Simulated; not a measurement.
# The refractive index n and extinction coefficient k of SiC

Moissanite 3C (SiC), space group F4̄3m (No. 216); a = 4.358 Å. The response was computed with PBE, from independent transitions between the bands, on a mesh of 12 × 12 × 12 k-points, with Gaussian lines of 0.17 eV full width. The curves follow from the dielectric function.

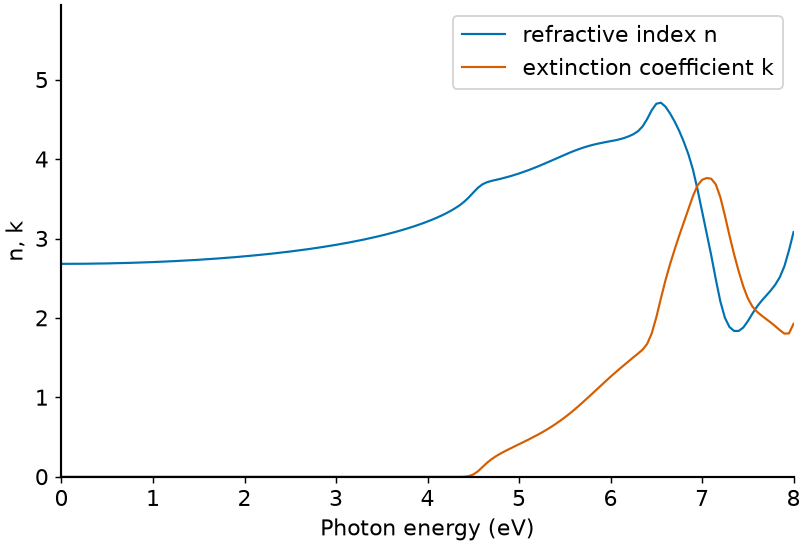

Far below the gap n is 2.68, and at 3 eV it has grown to 2.92. The smallest vertical gap on the mesh is 4.55 eV. n is largest at 6.5 eV, with 4.71. k, which sets how fast the wave dies away, is largest at 7.0 eV (3.76).

Small bumps, above all near the onset, can be left over from the k-mesh. Excitons, which would raise the index near the gap, are left out. Local fields are left out too. The smallest gap of all, 1.50 eV on the mesh, is indirect; the weak absorption that sets in there needs phonons and is missing here. Since PBE tends to underestimate gaps, a measured index is probably lower.

Measured cost: 2.9 s on 4 threads of Arm Neoverse V2, shared host (SCF and optical response, PBE, SiC, 2 atoms, k-mesh 9×9×9, cutoff 420 eV, dense mesh 12×12×12).
